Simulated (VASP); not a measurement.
# A VASP study of Te (optB86b-vdW): structure first, properties next

Wanted: the relaxed cell of Te and its properties. The steps: relaxing cell and atoms (optB86b-vdW), second relaxation, density, ELF and potential (optB86b-vdW), band structure (optB86b-vdW), density of states (optB86b-vdW), field gradients at the nuclei (optB86b-vdW), optical spectrum (optB86b-vdW) and self-consistent run (optB86b-vdW), changed input. The start is a computed cell from the Materials Project.

Program: VASP 6.6.1. Level of theory: optB86b-vdW; plane waves and PAW (Te). Results are calculated unless marked as measured.

## (1) Set-up

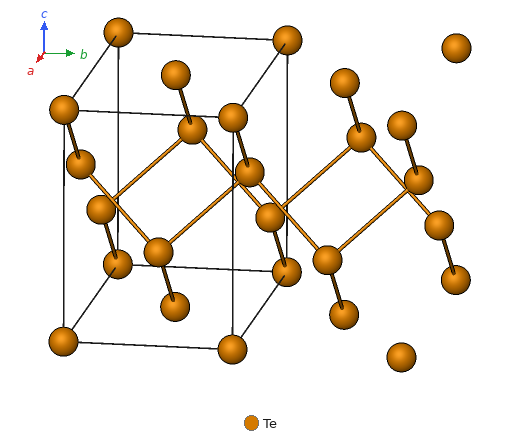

The starting structure, seen slightly off an axis (tellurium orange). 1×2×1 cells are drawn. This picture shows the conventional cell, with its axes. Bonds to atoms that aren't drawn are left out. Some periodic images of atoms are drawn too.

## (2) Relaxing cell and atoms (optB86b-vdW)

The start need not lie at this functional's minimum. ISIF = 3 frees volume, shape and positions, and EDIFFG sets the threshold on forces and stress at which the search stops. optB86b-vdW pairs nonlocal correlation with a less repulsive exchange of B86b form. LUSE_VDW switches on a nonlocal correlation term for dispersion.

INCAR reads:

```
SYSTEM = Te
PREC = Accurate
ENCUT = 400
EDIFF = 1E-06
NELM = 100
ISMEAR = 0
SIGMA = 0.05
LREAL = .FALSE.
ALGO = Normal
GGA = MK
AGGAC = 0
LUSE_VDW = .TRUE.
PARAM1 = 0.1234
PARAM2 = 1
LASPH = .TRUE.
NBANDS = 15
LORBIT = 11
LWAVE = .FALSE.
LCHARG = .FALSE.
KPAR = 2
IBRION = 2
NSW = 60
ISIF = 3
EDIFFG = -0.01
```

POSCAR reads:

```
Te
1.0
    3.8202894285     -2.1482026000      0.0000000000
    3.8202894285      2.1482026000      0.0000000000
   -0.0942908673      0.0000000000      5.9760906531
Te
3
Direct
    0.6905533900      0.6905533900      0.6611905100
    0.3094466100      0.3094466100      0.3388094900
    0.0000000000      0.0000000000      0.0000000000
```

KPOINTS reads:

```
Automatic mesh
0
Gamma
7 7 5
0 0 0
```

The projector-augmented-wave data sets are Te (PBE family, release 64).

Started as:

```sh
> mpirun -np 2 vasp_std
```

Log:

```text
[banner, memory and clock lines left out]
running    2 mpi-ranks, on    1 nodes
 distrk:  each k-point on    1 cores,    2 groups
 distr:  one band on    1 cores,    1 groups

 POSCAR found type information on POSCAR Te
 POSCAR found :  1 types and       3 ions
|                                                                             |
|               ----> ADVICE to this user running VASP <----                  |
|                                                                             |
|     You have switched on vdW-DFT.                                           |
|     This routine was written and supplied by Jiri Klimes. We recommend      |
|     that you carefully read and cite the following publications:            |
|       J. Klimes, D.R. Bowler, A. Michelides                                 |
|          J. Phys.: Cond Matt. 22 022201 (2010)                              |
|       J. Klimes, D.R. Bowler, A. Michelides                                 |
|          Phys. Rev. B. 83, 195131 (2011)                                    |
|     and references therein.                                                 |
|                                                                             |

|                                                                             |
|               ----> ADVICE to this user running VASP <----                  |
|                                                                             |
|     You enforced a specific xc type in the INCAR file but a different       |
|     [... a line on the potential file left out ...]
|     I HOPE YOU KNOW WHAT YOU ARE DOING!                                     |
|                                                                             |

 LDA part: xc-table for (Slater+PW92), standard interpolation
 POSCAR, INCAR and KPOINTS ok, starting setup
 FFT: planning ... GRIDC
 FFT: planning ... GRID_SOFT
 FFT: planning ... GRID
 WAVECAR not read
 entering main loop
       N       E                     dE             d eps       ncg     rms          rms(c)
DAV:   1     0.643906649322E+02    0.64391E+02   -0.55167E+03  2160   0.761E+02
DAV:   2    -0.349973478444E+00   -0.64741E+02   -0.61771E+02  2963   0.129E+02
DAV:   3    -0.384512824249E+01   -0.34952E+01   -0.34723E+01  2524   0.327E+01
DAV:   4    -0.390130614038E+01   -0.56178E-01   -0.56155E-01  3273   0.507E+00
DAV:   5    -0.390195986304E+01   -0.65372E-03   -0.65372E-03  2764   0.457E-01    0.129E+01
DAV:   6    -0.388964969893E+01    0.12310E-01   -0.43304E-02  2664   0.120E+00    0.791E+00
DAV:   7    -0.389393611382E+01   -0.42864E-02   -0.29604E-02  2720   0.112E+00    0.568E-01
DAV:   8    -0.389382533873E+01    0.11078E-03   -0.28744E-03  2678   0.345E-01    0.161E-01
DAV:   9    -0.389372379443E+01    0.10154E-03   -0.47351E-04  2769   0.134E-01    0.779E-02
DAV:  10    -0.389374232072E+01   -0.18526E-04   -0.13758E-04  2741   0.656E-02    0.287E-02
DAV:  11    -0.389374178626E+01    0.53445E-06   -0.21163E-05  2692   0.272E-02    0.114E-02
DAV:  12    -0.389374225316E+01   -0.46690E-06   -0.17647E-06  2309   0.907E-03
   1 F= -.38937423E+01 E0= -.38932224E+01  d E =-.389374E+01
 curvature:   0.00 expect dE= 0.000E+00 dE for cont linesearch  0.000E+00
 trial: gam= 0.00000 g(F)=  0.147E-02 g(S)=  0.104E-02 ort = 0.000E+00 (trialstep = 0.100E+01)
 search vector abs. value=  0.251E-02
 bond charge predicted
       N       E                     dE             d eps       ncg     rms          rms(c)
DAV:   1    -0.389709521297E+01   -0.33534E-02   -0.73898E-02  2230   0.133E+00    0.183E-01
DAV:   2    -0.389629384724E+01    0.80137E-03   -0.31687E-03  2531   0.314E-01    0.140E-01
DAV:   3    -0.389590405443E+01    0.38979E-03   -0.41566E-04  2622   0.101E-01    0.550E-02
DAV:   4    -0.389578653709E+01    0.11752E-03   -0.26207E-04  2356   0.710E-02    0.114E-01
DAV:   5    -0.389578633371E+01    0.20338E-06   -0.70991E-06  2941   0.167E-02
   2 F= -.38957863E+01 E0= -.38952432E+01  d E =-.204408E-02
[... from here on, the cycles between the ionic steps are left out ...]
   3 F= -.38969790E+01 E0= -.38963752E+01  d E =-.323679E-02
   4 F= -.38978988E+01 E0= -.38972824E+01  d E =-.919751E-03
   5 F= -.38993962E+01 E0= -.38987407E+01  d E =-.241720E-02
   6 F= -.38994909E+01 E0= -.38988233E+01  d E =-.251190E-02
   7 F= -.38996557E+01 E0= -.38989781E+01  d E =-.164764E-03
   8 F= -.38997770E+01 E0= -.38990777E+01  d E =-.286034E-03
   9 F= -.38998752E+01 E0= -.38991451E+01  d E =-.981892E-04
  10 F= -.39000049E+01 E0= -.38991927E+01  d E =-.227959E-03
  11 F= -.39000079E+01 E0= -.38991844E+01  d E =-.230884E-03
  12 F= -.39000879E+01 E0= -.38992348E+01  d E =-.800568E-04
  13 F= -.39001853E+01 E0= -.38992772E+01  d E =-.177406E-03
  14 F= -.39002429E+01 E0= -.38993281E+01  d E =-.576068E-04
  15 F= -.39003753E+01 E0= -.38994521E+01  d E =-.190008E-03
  16 F= -.39004580E+01 E0= -.38995436E+01  d E =-.272685E-03
  17 F= -.39004623E+01 E0= -.38995460E+01  d E =-.276997E-03
 curvature:  -4.74 expect dE=-0.344E-03 dE for cont linesearch -0.137E-07
 trial: gam= 0.62365 g(F)=  0.208E-04 g(S)=  0.517E-04 ort = 0.166E-05 (trialstep = 0.682E+00)
 search vector abs. value=  0.449E-03
 bond charge predicted
       N       E                     dE             d eps       ncg     rms          rms(c)
DAV:   1    -0.390049840105E+01   -0.36072E-04   -0.43146E-03  2195   0.345E-01    0.426E-02
DAV:   2    -0.390050279865E+01   -0.43976E-05   -0.20416E-04  2720   0.805E-02    0.192E-02
DAV:   3    -0.390049998414E+01    0.28145E-05   -0.10676E-05  2643   0.195E-02    0.162E-02
DAV:   4    -0.390049862845E+01    0.13557E-05   -0.21969E-06  1888   0.789E-03    0.825E-03
DAV:   5    -0.390049842348E+01    0.20497E-06   -0.58201E-07  1262   0.471E-03
  18 F= -.39004984E+01 E0= -.38995799E+01  d E =-.361574E-04
 trial-energy change:   -0.000036  1 .order   -0.000037   -0.000050   -0.000024
 step:   1.3297(harm=  1.3297)  dis= 0.00356  next Energy=    -3.900511 (dE=-0.489E-04)
 reached required accuracy - stopping structural energy minimisation
```

Run time: 10 min. Hardware: 2 MPI ranks of Intel Xeon 6975P-C (Granite Rapids), shared host; peak memory 0.85 GiB; 20 min of CPU time.

Lines that name or quote the potential files are left out of all logs, and their timing lines are given in words.

From OUTCAR (step 2):

```text
ion  position               nearest neighbor table
   1  0.691  0.691  0.661-   2 3.03   2 3.03   3 3.09   3 3.31   3 3.31   2 3.47
   2  0.309  0.309  0.339-   1 3.03   1 3.03   3 3.09   3 3.31   3 3.31   1 3.47
   3  0.000  0.000  0.000-   1 3.09   2 3.09   1 3.31   1 3.31   2 3.31   2 3.31

  LATTYP: Found a base centered monoclinic cell.
 ALAT       =     7.6405788570
 B/A-ratio  =     0.5623140969
 C/A-ratio  =     0.7822489081
 COS(beta)  =    -0.0157760547

 Subroutine GETGRP returns: Found  4 space group operations
 (whereof  4 operations were pure point group operations)

The static configuration has the point symmetry C_2h.

 Found     72 irreducible k-points:

   k-points           NKPTS =     72   k-points in BZ     NKDIM =     72   number of bands    NBANDS=     15

   dimension x,y,z NGX =    30 NGY =   30 NGZ =   40
   dimension x,y,z NGXF=    60 NGYF=   60 NGZF=   80

   ENCUT  =  400.0 eV  29.40 Ry    5.42 a.u.   7.15  7.15  9.75*2*pi/ulx,y,z

   NELECT =      18.0000    total number of electrons

 k-points in reciprocal lattice and weights: Automatic mesh
   0.00000000  0.00000000  0.00000000       0.004
   0.14285714  0.00000000  0.00000000       0.016
   0.28571429  0.00000000  0.00000000       0.016
   0.42857143  0.00000000  0.00000000       0.016
   0.14285714  0.14285714  0.00000000       0.008
   0.28571429  0.14285714  0.00000000       0.016
   0.42857143  0.14285714  0.00000000       0.016
  -0.42857143  0.14285714 -0.00000000       0.016
  -0.28571429  0.14285714 -0.00000000       0.016
[...]
-0.14285714 -0.28571429  0.40000000       0.016
  -0.14285714 -0.14285714  0.40000000       0.008

 average (electrostatic) potential at core
       1 -88.5536       2 -88.5536       3 -88.4270

 E-fermi :   6.5319

 k-point     1 :       0.0000    0.0000    0.0000
  band No.  band energies     occupation
    ...
      5       3.9532      2.00000
      6       4.2988      2.00000
      7       4.4482      2.00000
      8       4.7343      2.00000
      9       4.8205      2.00000
     10       7.5339      0.00000
     11       7.5366      0.00000
     12       8.0627      0.00000
     13      11.4432      0.00000
     14      11.6740      0.00000
    ...

 k-point     2 :       0.1429    0.0000    0.0000
  band No.  band energies     occupation
    ...
      5       3.1936      2.00000
      6       3.5041      2.00000
      7       5.2091      2.00000
      8       5.3998      2.00000
      9       6.3452      2.00000
     10       6.6680      0.00012
     11       7.3109      0.00000
     12       7.6985      0.00000
     13      10.7466      0.00000
     14      11.4811      0.00000
    ...

 k-point     3 :       0.2857    0.0000    0.0000
  band No.  band energies     occupation
    ...
      5       2.3403      2.00000
      6       2.8443      2.00000
      7       4.5537      2.00000
      8       5.7379      2.00000
      9       5.9804      2.00000
     10       6.8971      0.00000
     11       7.2032      0.00000
     12       8.5564      0.00000
     13       9.5725      0.00000
     14      12.1869      0.00000
    ...

Total vdW correction in eV:      3.4559377

  Total        0.0016026     -0.0025995      0.0294960      0.0000000      0.0000000     -0.0079249
  in kB        0.0264806     -0.0429521      0.4873749      0.0000000      0.0000000     -0.1309470
  external PRESSURE =       0.1569678 kB  Pullay stress =       0.0000000 kB

  energy-cutoff  :      400.00
  volume of cell :       96.96
      direct lattice vectors                 reciprocal lattice vectors
     3.791275561 -2.156537442  0.012892979     0.131876207 -0.231853150  0.001625590
     3.791275561  2.156537442  0.012892979     0.131876207  0.231853150  0.001625590
    -0.073091083  0.000000000  5.929523779    -0.000573495  0.000000000  0.168640538

 POSITION                                       TOTAL-FORCE (eV/Angst)
 -----------------------------------------------------------------------------------
      5.14080      0.00000      3.95476        -0.009296      0.000000      0.002459
      2.36866      0.00000      2.00055         0.009296      0.000000     -0.002459
      7.50946      0.00000      5.95531        -0.000000      0.000000      0.000000
 -----------------------------------------------------------------------------------
    total drift:                               -0.000000     -0.000000      0.000000

  FREE ENERGIE OF THE ION-ELECTRON SYSTEM (eV)
  ---------------------------------------------------
  free  energy   TOTEN  =        -3.9004984235 eV

  energy  without entropy=       -3.8986612899  energy(sigma->0) =       -3.89957986

Total vdW correction in eV:      3.4559198

 reached required accuracy - stopping structural energy minimisation

 total charge
# of ion       s       p       d       tot
------------------------------------------
    1        1.444   1.782   0.044   3.270
    2        1.444   1.782   0.044   3.270
    3        1.442   1.788   0.042   3.272
--------------------------------------------------
tot          4.329   5.352   0.131   9.812

[... 3 further parts left out ...]
```

CONTCAR:

```
Te
   1.00000000000000
     3.7912755614536602   -2.1565374423979957    0.0128929788870232
     3.7912755614536602    2.1565374423979957    0.0128929788870232
    -0.0730910829879453    0.0000000000000000    5.9295237786817170
  Te
     3
Direct
     0.6843776954131288    0.6843776954131288    0.6639849154799367
     0.3156223045868714    0.3156223045868714    0.3360150845200631
     1.0000000000000000    1.0000000000000000    1.0000000000000000
```

The k-mesh is coarse for a metal. The PAW data sets were made with PBE, which is usual practice but a small mismatch for other functionals. The run keeps the 4 symmetry operations of its start, so it cannot find a distortion of lower symmetry.

The steps of the relaxation:

```
step  energy less that of the first step (eV)  largest force (eV/Å)  pressure (GPa)  volume (Å³)
   1                                   0.0000                0.1234           -0.20        98.09
   2                                  -0.0020                0.1143            0.01        97.51
   3                                  -0.0032                0.0960            0.47        96.44
   4                                  -0.0042                0.0781            0.40        96.47
   5                                  -0.0057                0.0278            0.19        96.55
   6                                  -0.0057                0.0142            0.13        96.58
   7                                  -0.0059                0.0137            0.07        96.73
   8                                  -0.0060                0.0131           -0.06        97.03
   9                                  -0.0061                0.0164           -0.04        97.01
  10                                  -0.0063                0.0270            0.02        96.96
  11                                  -0.0063                0.0287            0.03        96.95
  12                                  -0.0063                0.0259            0.00        97.02
  13                                  -0.0064                0.0197           -0.09        97.19
  14                                  -0.0065                0.0193           -0.08        97.16
  15                                  -0.0066                0.0177           -0.03        97.07
  16                                  -0.0067                0.0140            0.06        96.89
  17                                  -0.0067                0.0147            0.04        96.93
  18                                  -0.0068                0.0096            0.02        96.96
```

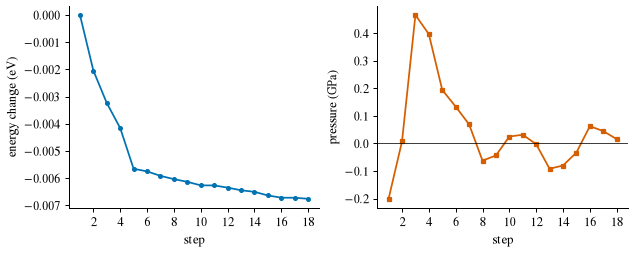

Energy and pressure along the relaxation.

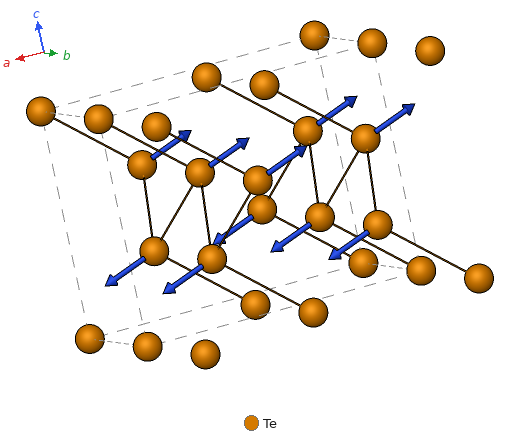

Displacements in the relaxation, exaggerated, measured against the changing cell; the longest in the cell stands for 0.05 Å. Bonds to atoms that aren't drawn are left out. 1×2×1 conventional cells are drawn. Some periodic images of atoms are drawn too.

```
     cell as run  before  after  change
           a (Å)   4.383  4.362  -0.5 %
           b (Å)   4.383  4.362  -0.5 %
           c (Å)   5.977  5.930  -0.8 %
           α (°)   90.79  90.44  -0.4 %
           β (°)   90.79  90.44  -0.4 %
           γ (°)   58.70  59.26  +1.0 %
volume (Å³/atom)   32.70  32.32  -1.1 %
```

The atoms that moved most (Å, as changes of fractional coordinates times the final cell):

```
atom      dx     dy      dz  length
 Te1  -0.047  0.000   0.016   0.050
 Te2   0.047  0.000  -0.016   0.050
```

Final coordinates:

```xyz
3
Lattice="3.7913 -2.1565 0.0129 3.7913 2.1565 0.0129 -0.0731 0.0000 5.9295" Properties=species:S:1:pos:R:3 pbc="T T T"
Te    5.1408    0.0000    3.9548
Te    2.3687    0.0000    2.0005
Te    0.0000    0.0000    0.0000
```

Numbers from this step:

* electrons: 18
* bands: 15
* irreducible k-points: 72
* symmetry operations: 4
* free energy (TOTEN): -3.900 eV
* energy at zero smearing: -3.900 eV
* Fermi energy: 6.532 eV
* pressure: 0.01570 GPa
* metallic: yes
* SCF cycles over all ionic steps: 95

It ends with a largest force of 0.010 eV/Å and a pressure of 0.02 GPa.

[end of part 1 of 4]

[Lines on the potential files, build, host, timing and source positions are cut from VASP's logs without a mark.]

[Logs are printed without paths, hosts, clocks, repeated set-up lines and the standing remarks that a program may print on its own settings, such as how far it seeks lower states.]

[Hosts, paths, dates, database ids (printed as entryN), source tags and the programs' standing remarks are cut or masked in the printed files.]

[A measured line is paired with the nearest computed mode of its activity, which favours agreement.]

[In band tables of VASP the shares of atoms and orbitals are scaled to a sum of 1 inside the atoms' spheres.]
